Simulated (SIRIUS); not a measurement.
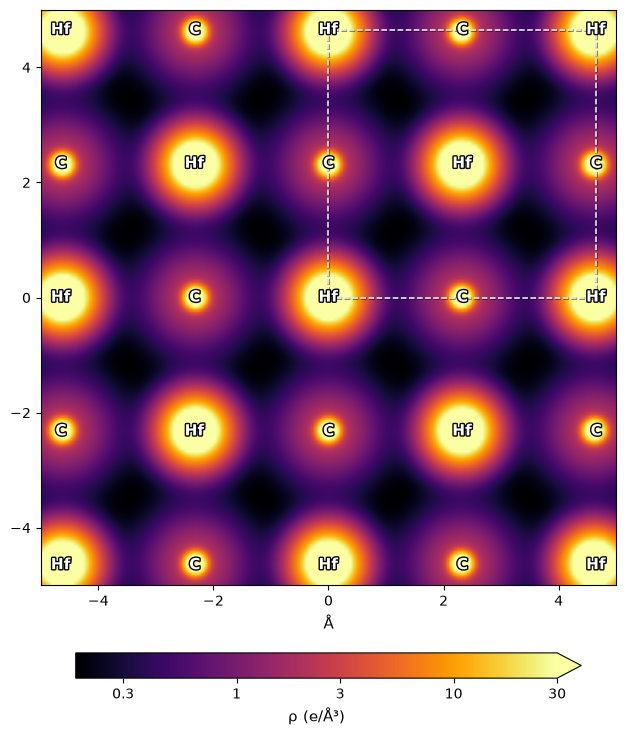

Figure. HfC. Total electron density on the (100) plane of the conventional cell.

Space group Fm-3m.

Theory: Kohn-Sham DFT of a periodic cell, PBE, all-electron FP-LAPW in SIRIUS.

The calculation treats all electrons.

Describe what can be read from this map.

Atoms in the plane: Hf and C. Hf–C (2.33 Å): the density is about 0.48 e/Å³ at the midpoint. Between the atoms the lowest density in this plane is 0.18 e/Å³.

Time and hardware: the PBE band structure behind this (2 atoms in its input) took 2 min of wall time on one thread of Arm Neoverse V1. The host was shared, so the time is rough.
